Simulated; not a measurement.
# CHAlP (quartet): one geometry, many settings at a displaced geometry (v1)

Aim: run CHAlP (quartet) at one geometry under a spread of methods and options, and see what each costs and gives.

The runs use an electronic-structure code, Gaussian basis; the settings change from run to run.

27 further runs of the same task are left out: 9 that didn't finish, 18 set aside as unsound or not needed.

### Step 1. The system

The geometry is a PBE0/def2-TZVP stationary point (not a proven minimum) with its atoms shifted at random (size 0.040 Å).

4 atoms, charge 0, spin multiplicity 4.

Atoms are counted from 1 here; the program's logs count them from 0.

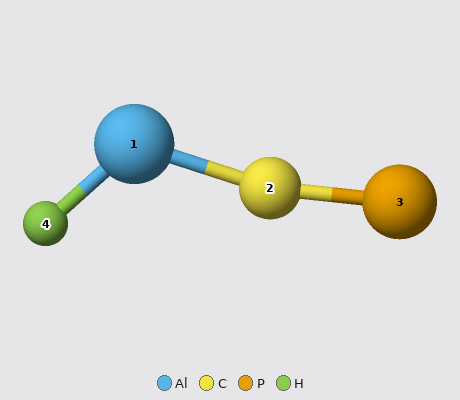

The structure; aluminium blue, carbon yellow, phosphorus amber, hydrogen green; atoms are numbered from 1 in the order of the file.

As a file:

```csv
atom,x (Å),y (Å),z (Å)
Al1,0.0023,0.3984,1.1385
C2,0.0015,0.1632,-0.7543
P3,0.0495,0.3102,-2.4840
H4,-0.0533,-0.8718,2.0999
```

### Step 2. NEVPT2(7,6)/STO-3G

Input file in.yaml:

```yaml
crystal:
  periodic: [false, false, false]
  atoms:
    - {symbol: Al, position_ang: [0.002335, 0.398407, 1.138451]}
    - {symbol: C, position_ang: [0.001521, 0.163195, -0.754310]}
    - {symbol: P, position_ang: [0.049465, 0.310242, -2.484036]}
    - {symbol: H, position_ang: [-0.053320, -0.871844, 2.099896]}
basis:
  gaussian: {orbitals: STO-3G}
magnetization: {spin_polarized: false, initial_magnetization: 3}
correlation: {method: sc_nevpt2, electrons: valence, active_space: {window: {electrons: 7, orbitals: 6}, states: [{multiplicity: 4, weights: [1, 1, 1, 1]}, {multiplicity: 6, weights: [1]}]}}
scf: {lower_state_search: off}
output: {forces: true}
```

The run is started by

```console
$ dft run in.yaml --threads 1 --pin off --events-out ev --progress --plain --max-ram 2393MiB
```

Standard output:

```text
Functional definition: HF
  name "HF"
  cite "Fock, Z. Phys. 61, 126 (1930) doi:10.1007/BF01340294"
  parent pbe
  exchange = exact_x
  correlation = 0
these checks for a lower state are left out or cut short: stability, starts, cluster_reference, orbital_swaps, neighbouring_geometries, increment
412 factors; integrals over basis functions are off by at most 3.0e-8 eV
mean field evaluation 1: about -16697.3314 eV, gradient 1.2e1 eV
mean field evaluation 2: about -16697.3572 eV, gradient 1.2e1 eV
mean field evaluation 4: about -16698.8416 eV, gradient 2.2e0 eV
mean field evaluation 8: about -16699.0004 eV, gradient 1.1e-1 eV
mean field -16699.00869401 eV, -613.6772505103 hartree, gradient 1.6e-6 eV, S^2 3.750000; 0 other end points of the search recorded, 0 dependent functions left out
reference -16699.00869401 eV, -613.6772505103 hartree; 19, 16 occupied and 5, 8 virtual orbitals, 412 factors
state -16701.07932852 eV, -613.7533449250 hartree
state -16699.70983319 eV, -613.7030168997 hartree
state -16699.67557206 eV, -613.7017578266 hartree
state -16698.87442855 eV, -613.6723163457 hartree
state -16701.07932852 eV, -613.7533449250 hartree; corrected -16702.85176384 eV, -613.8184807217 hartree
state -16699.70983319 eV, -613.7030168997 hartree; corrected -16701.42596695 eV, -613.7660836523 hartree
state -16699.67557206 eV, -613.7017578266 hartree; corrected -16701.33879217 eV, -613.7628800380 hartree
state -16698.87442855 eV, -613.6723163457 hartree; corrected -16700.38503469 eV, -613.7278300973 hartree
state -16698.71850164 eV, -613.6665861373 hartree
state -16698.71850164 eV, -613.6665861373 hartree; corrected -16700.11068686 eV, -613.7177480006 hartree
the calculation of the forces begins
Total energy: -16701.22244890 eV, -613.7586045020 hartree
Atom 0 at     0.002335     0.398407     1.138451 Å, force    -0.029677    -0.727322     0.390240 eV/Å
Atom 1 at     0.001521     0.163195    -0.754310 Å, force    -0.073884    -0.448642     2.892731 eV/Å
Atom 2 at     0.049465     0.310242    -2.484036 Å, force     0.059065     0.201715    -2.059617 eV/Å
Atom 3 at    -0.053320    -0.871844     2.099896 Å, force     0.044496     0.974249    -1.223354 eV/Å
Dipole moment:     0.010200     0.290217     0.190343 e Å
Checks for a lower state left out: stability, starts, cluster_reference, orbital_swaps, neighbouring_geometries, increment
```

Run time: 0.81 s. Hardware: 1 thread of Arm Neoverse V2, shared host.

From the report: 90 determinants; active occupations (of the averaged states) 2.00, 1.28, 1.22, 1.02, 0.80, 0.68.

### Step 3. MP2 on ROHF/cc-pVDZ

Input file in.yaml:

```yaml
crystal:
  periodic: [false, false, false]
  atoms:
    - {symbol: Al, position_ang: [0.002335, 0.398407, 1.138451]}
    - {symbol: C, position_ang: [0.001521, 0.163195, -0.754310]}
    - {symbol: P, position_ang: [0.049465, 0.310242, -2.484036]}
    - {symbol: H, position_ang: [-0.053320, -0.871844, 2.099896]}
basis:
  gaussian: {orbitals: cc-pVDZ}
magnetization: {spin_polarized: false, initial_magnetization: 3}
correlation: {method: mp2, electrons: outside_noble_gas}
```

Launched as before.

Standard output:

```text
Functional definition: HF
  name "HF"
  cite "Fock, Z. Phys. 61, 126 (1930) doi:10.1007/BF01340294"
  parent pbe
  exchange = exact_x
  correlation = 0
551 factors; integrals over basis functions are off by at most 1.1e-3 eV
mean field evaluation 1: about -16894.7601 eV, gradient 1.3e1 eV
mean field evaluation 2: about -16894.7647 eV, gradient 1.3e1 eV
mean field evaluation 4: about -16896.1998 eV, gradient 3.7e0 eV
mean field evaluation 8: about -16896.4548 eV, gradient 2.6e-1 eV
mean field evaluation 16: about -16896.4660 eV, gradient 3.8e-2 eV
mean field evaluation 32: about -16896.9420 eV, gradient 1.3e-2 eV
mean field evaluation 64: about -16896.1211 eV, gradient 5.1e0 eV
mean field evaluation 96: about -16896.4494 eV, gradient 2.6e-1 eV
mean field evaluation 128: about -16896.8536 eV, gradient 6.6e-1 eV
mean field -16896.94203314 eV, -620.9511665591 hartree, gradient 2.2e-6 eV, S^2 3.750000; 12 other end points of the search recorded, 0 dependent functions left out
mean field evaluation 160: about -16896.6794 eV, gradient 4.6e0 eV
mean field evaluation 192: about -16896.9728 eV, gradient 3.9e-1 eV
mean field evaluation 224: about -16896.9511 eV, gradient 1.1e0 eV
11 core orbitals not correlated: weight in the atoms' cores, before any rotation towards them, 1.000 or more for the frozen orbitals, at most 0.000 for the correlated occupied ones
reference -16896.94203314 eV, -620.9511665591 hartree; 8, 5 occupied and 36, 39 virtual orbitals, 551 factors
second order -6.64602518 eV of doubles, -0.13190797 eV of singles
Total energy: -16903.71996629 eV, -621.2002510081 hartree
```

Run time: 5.5 s. Hardware: 1 thread of Arm Neoverse V2, shared host.

### Step 4. CCSD(T) on ROHF/cc-pVDZ

Edit in.yaml of step 3 so:

```diff
@@ -8,4 +8,5 @@
 basis:
-  gaussian: {orbitals: cc-pVDZ}
+  gaussian: {orbitals: cc-pVDZ, fitting: {mean_field: def2-universal-jkfit}}
 magnetization: {spin_polarized: false, initial_magnetization: 3}
-correlation: {method: mp2, electrons: outside_noble_gas}
+correlation: {method: ccsd_t, electrons: valence}
+output: {forces: true}
```

Launched as before.

Standard output:

```text
Functional definition: HF
  name "HF"
  cite "Fock, Z. Phys. 61, 126 (1930) doi:10.1007/BF01340294"
  parent pbe
  exchange = exact_x
  correlation = 0
349 factors; integrals over basis functions are off by at most 3.9e-1 eV
mean field evaluation 1: about -16894.7642 eV, gradient 1.3e1 eV
mean field evaluation 2: about -16895.8333 eV, gradient 8.3e0 eV
mean field evaluation 4: about -16896.3709 eV, gradient 1.1e0 eV
mean field evaluation 8: about -16896.4639 eV, gradient 1.2e-1 eV
mean field evaluation 16: about -16896.4650 eV, gradient 1.0e-2 eV
mean field evaluation 32: about -16896.4212 eV, gradient 7.8e-1 eV
mean field evaluation 64: about -16896.9413 eV, gradient 6.6e-2 eV
mean field evaluation 96: about -16896.3111 eV, gradient 4.9e0 eV
mean field evaluation 128: about -16893.5947 eV, gradient 7.0e-1 eV
mean field evaluation 160: about -16895.7400 eV, gradient 1.4e-1 eV
mean field evaluation 192: about -16894.1096 eV, gradient 7.0e0 eV
mean field evaluation 224: about -16892.4364 eV, gradient 1.0e1 eV
mean field evaluation 256: about -16893.3920 eV, gradient 2.9e0 eV
mean field evaluation 288: about -16896.6070 eV, gradient 1.6e-3 eV
mean field evaluation 320: about -16895.6093 eV, gradient 1.9e0 eV
mean field evaluation 352: about -16893.7202 eV, gradient 4.1e0 eV
mean field evaluation 384: about -16893.5668 eV, gradient 3.1e0 eV
mean field evaluation 416: about -16893.0656 eV, gradient 7.1e-1 eV
mean field evaluation 448: about -16896.2083 eV, gradient 8.4e0 eV
mean field evaluation 480: about -16893.5745 eV, gradient 2.8e0 eV
mean field evaluation 512: about -16893.9767 eV, gradient 6.3e-2 eV
mean field evaluation 544: about -16894.0544 eV, gradient 1.1e-3 eV
mean field -16896.94158775 eV, -620.9511501914 hartree, gradient 1.6e-6 eV, S^2 3.750000; 17 other end points of the search recorded, 0 dependent functions left out
mean field evaluation 576: about -16897.2550 eV, gradient 6.9e-1 eV
mean field evaluation 608: about -16897.1761 eV, gradient 1.2e-1 eV
mean field evaluation 640: about -16897.1534 eV, gradient 1.1e-1 eV
determinant -16896.94158775 eV, -620.9511501914 hartree, with singles and doubles -16904.78241144 eV, -621.2392951474 hartree
determinant -16896.60699536 eV, -620.9388541477 hartree, with singles and doubles -16904.33108092 eV, -621.2227090567 hartree
determinant -16896.46485383 eV, -620.9336305431 hartree, with singles and doubles -16904.31337043 eV, -621.2220582082 hartree
determinant -16895.76722787 eV, -620.9079932619 hartree, with singles and doubles -16903.48349155 eV, -621.1915607218 hartree
determinant -16894.05440930 eV, -620.8450483403 hartree, with singles and doubles -16902.78595071 eV, -621.1659265689 hartree
determinant -16893.97673894 eV, -620.8421940074 hartree, with singles and doubles -16902.02030904 eV, -621.1377897564 hartree
determinant -16893.60448386 eV, -620.8285138856 hartree, with singles and doubles -16902.11856544 eV, -621.1414006125 hartree
determinant -16896.94158775 eV, -620.9511501914 hartree, with singles and doubles -16904.79074135 eV, -621.2396012661 hartree
determinant -16896.60699536 eV, -620.9388541477 hartree, with singles and doubles -16904.35094225 eV, -621.2234389470 hartree
determinant -16896.46485383 eV, -620.9336305431 hartree, with singles and doubles -16904.32199564 eV, -621.2223751789 hartree
11 core orbitals not correlated: weight in the atoms' cores, before any rotation towards them, 1.000 or more for the frozen orbitals, at most 0.000 for the correlated occupied ones
reference -16896.94158775 eV, -620.9511501914 hartree; 8, 5 occupied and 36, 39 virtual orbitals, 349 factors
second order -6.64192923 eV of doubles, -0.13190679 eV of singles
cycle   1  -7.84914852 eV  change    5.1e-6 eV  update   4.4e-6
cycle   2  -7.84914836 eV  change    1.5e-7 eV  update   3.4e-6
cycle   3  -7.84914769 eV  change    6.7e-7 eV  update   2.5e-6
cycle   4  -7.84914876 eV  change   -1.1e-6 eV  update   1.7e-6
cycle   5  -7.84914903 eV  change   -2.7e-7 eV  update   1.3e-6
cycle   6  -7.84914857 eV  change    4.6e-7 eV  update   1.1e-6
cycle   7  -7.84914836 eV  change    2.1e-7 eV  update   8.7e-7
cycle   8  -7.84914858 eV  change   -2.2e-7 eV  update   6.9e-7
cycle   9  -7.84914865 eV  change   -6.4e-8 eV  update   5.2e-7
cycle  10  -7.84914859 eV  change    5.8e-8 eV  update   3.5e-7
cycle  11  -7.84914864 eV  change   -4.9e-8 eV  update   2.0e-7
cycle  12  -7.84914864 eV  change   -1.2e-9 eV  update   1.3e-7
cycle  13  -7.84914864 eV  change    4.9e-9 eV  update   8.6e-8
cycle  14  -7.84914862 eV  change    1.1e-8 eV  update   6.0e-8
cycle  15  -7.84914862 eV  change    7.8e-9 eV  update   4.6e-8
perturbative correction -0.39039338 eV, -0.0143466922 hartree
the calculation of the forces begins
Total energy: -16905.18112975 eV, -621.2539477750 hartree
Atom 0 at     0.002335     0.398407     1.138451 Å, force    -0.008097     0.053298     0.490541 eV/Å
Atom 1 at     0.001521     0.163195    -0.754310 Å, force     0.024715     0.045565    -0.512320 eV/Å
Atom 2 at     0.049465     0.310242    -2.484036 Å, force    -0.012773    -0.051239    -0.033211 eV/Å
Atom 3 at    -0.053320    -0.871844     2.099896 Å, force    -0.003846    -0.047624     0.054990 eV/Å
Dipole moment:     0.005292     0.098946     0.022090 e Å
```

Wall time 25 s (1 thread of Arm Neoverse V2, shared host).

From the report: correlation -8.2395 eV; T1 0.031; largest double amplitude 0.11.

### Step 5. BCCD(T)/6-31G*

Input file in.yaml:

```yaml
crystal:
  periodic: [false, false, false]
  atoms:
    - {symbol: Al, position_ang: [0.002335, 0.398407, 1.138451]}
    - {symbol: C, position_ang: [0.001521, 0.163195, -0.754310]}
    - {symbol: P, position_ang: [0.049465, 0.310242, -2.484036]}
    - {symbol: H, position_ang: [-0.053320, -0.871844, 2.099896]}
basis:
  gaussian: {orbitals: "6-31G*"}
magnetization: {spin_polarized: true, initial_magnetization: 3}
hamiltonian: {xc: {name: r2SCAN}, pseudopotentials: {relativity: scalar}}
correlation: {method: bccd_t, electrons: valence}
scf: {omitted_lower_state_checks: [cluster_reference]}
output: {forces: true}
```

Same command.

Standard output:

```text
Functional definition: r2SCAN
  name "r2SCAN"
  cite "Furness, Kaplan, Ning, Perdew & Sun, J. Phys. Chem. Lett. 11, 8208 (2020) doi:10.1021/acs.jpclett.0c02405"
  cite "Furness, Kaplan, Ning, Perdew & Sun, J. Phys. Chem. Lett. 11, 9248 (2020) doi:10.1021/acs.jpclett.0c03077"
  parent r2scan
  parameter k0 = 0.174
  parameter k1 = 0.065
  parameter a1 = 4.9479
  exchange = r2scan_x(k0 = k0, k1 = k1, a1 = a1)
  correlation = r2scan_c
these checks for a lower state are left out or cut short: cluster_reference
506 factors; integrals over basis functions are off by at most 8.9e-4 eV
mean field evaluation 1: about -16955.6325 eV, gradient 2.9e1 eV
mean field evaluation 2: about -16955.6297 eV, gradient 2.9e1 eV
mean field evaluation 4: about -16959.2538 eV, gradient 1.2e1 eV
mean field evaluation 8: about -16961.4688 eV, gradient 6.2e-1 eV
mean field evaluation 16: about -16961.7839 eV, gradient 3.7e-1 eV
mean field evaluation 32: about -16961.7903 eV, gradient 8.5e-1 eV
mean field evaluation 64: about -16953.3798 eV, gradient 1.8e1 eV
mean field evaluation 96: about -16961.2642 eV, gradient 1.0e0 eV
mean field -16961.79927133 eV, -623.3346261010 hartree, gradient 3.5e-6 eV, S^2 3.778403; 6 other end points of the search recorded, 0 dependent functions left out
11 core orbitals not correlated: weight in the atoms' cores, before any rotation towards them, 1.000 or more for the frozen orbitals, at most 0.000 for the correlated occupied ones
reference -16926.68096041 eV, -622.0440519788 hartree; 8, 5 occupied and 36, 39 virtual orbitals, 506 factors
second order -6.73854534 eV of doubles, -0.30593988 eV of singles
cycle   1  -7.22992424 eV  change   -1.8e-1 eV  update   9.4e-2
cycle   2  -7.51479539 eV  change   -2.8e-1 eV  update   4.2e-2
cycle   3  -7.62599472 eV  change   -1.1e-1 eV  update   2.6e-2
cycle   4  -7.64919097 eV  change   -2.3e-2 eV  update   1.6e-2
cycle   5  -7.66045159 eV  change   -1.1e-2 eV  update   1.2e-2
cycle   6  -7.66490627 eV  change   -4.5e-3 eV  update   6.9e-3
cycle   7  -7.66832846 eV  change   -3.4e-3 eV  update   3.5e-3
cycle   8  -7.66984493 eV  change   -1.5e-3 eV  update   1.8e-3
cycle   9  -7.66929506 eV  change    5.5e-4 eV  update   1.1e-3
cycle  10  -7.66947239 eV  change   -1.8e-4 eV  update   7.1e-4
cycle  11  -7.66926748 eV  change    2.0e-4 eV  update   4.7e-4
cycle  12  -7.66914136 eV  change    1.3e-4 eV  update   2.7e-4
cycle  13  -7.66912045 eV  change    2.1e-5 eV  update   1.6e-4
cycle  14  -7.66895748 eV  change    1.6e-4 eV  update   1.0e-4
cycle  15  -7.66889668 eV  change    6.1e-5 eV  update   6.8e-5
cycle  16  -7.66886445 eV  change    3.2e-5 eV  update   5.4e-5
cycle  17  -7.66886043 eV  change    4.0e-6 eV  update   4.7e-5
cycle  18  -7.66885890 eV  change    1.5e-6 eV  update   4.4e-5
cycle  19  -7.66887008 eV  change   -1.1e-5 eV  update   4.2e-5
cycle  20  -7.66887508 eV  change   -5.0e-6 eV  update   3.8e-5
cycle  21  -7.66886912 eV  change    6.0e-6 eV  update   3.0e-5
cycle  22  -7.66886804 eV  change    1.1e-6 eV  update   2.1e-5
cycle  23  -7.66886289 eV  change    5.1e-6 eV  update   1.3e-5
cycle  24  -7.66886842 eV  change   -5.5e-6 eV  update   6.9e-6
cycle  25  -7.66886958 eV  change   -1.2e-6 eV  update   3.6e-6
cycle  26  -7.66887087 eV  change   -1.3e-6 eV  update   2.0e-6
cycle  27  -7.66887048 eV  change    3.9e-7 eV  update   1.0e-6
cycle  28  -7.66887008 eV  change    4.0e-7 eV  update   6.0e-7
cycle  29  -7.66886999 eV  change    8.2e-8 eV  update   3.7e-7
cycle  30  -7.66886981 eV  change    1.8e-7 eV  update   2.5e-7
cycle  31  -7.66886972 eV  change    9.2e-8 eV  update   1.6e-7
cycle  32  -7.66886979 eV  change   -7.4e-8 eV  update   1.0e-7
cycle  33  -7.66886973 eV  change    5.9e-8 eV  update   6.5e-8
perturbative correction -0.41007896 eV, -0.0150701237 hartree
the calculation of the forces begins
Total energy: -16934.75990910 eV, -622.3409478670 hartree
Relativity: scalar
Atom 0 at     0.002335     0.398407     1.138451 Å, force    -0.002528     0.122000     0.063355 eV/Å
Atom 1 at     0.001521     0.163195    -0.754310 Å, force     0.034341     0.106821    -0.595304 eV/Å
Atom 2 at     0.049465     0.310242    -2.484036 Å, force    -0.024020    -0.084736     0.424609 eV/Å
Atom 3 at    -0.053320    -0.871844     2.099896 Å, force    -0.007792    -0.144085     0.107340 eV/Å
Dipole moment:     0.003492     0.077580     0.068141 e Å
Checks for a lower state left out: cluster_reference
```

It took 45 s on 1 thread of Arm Neoverse V2, shared host; peak memory 0.28 GiB.

From the report: ⟨S²⟩ of the determinant 3.778 (pure quartet: 3.75); correlation -8.0789 eV; largest double amplitude 0.12.

(Continued in part 2 of 2.)
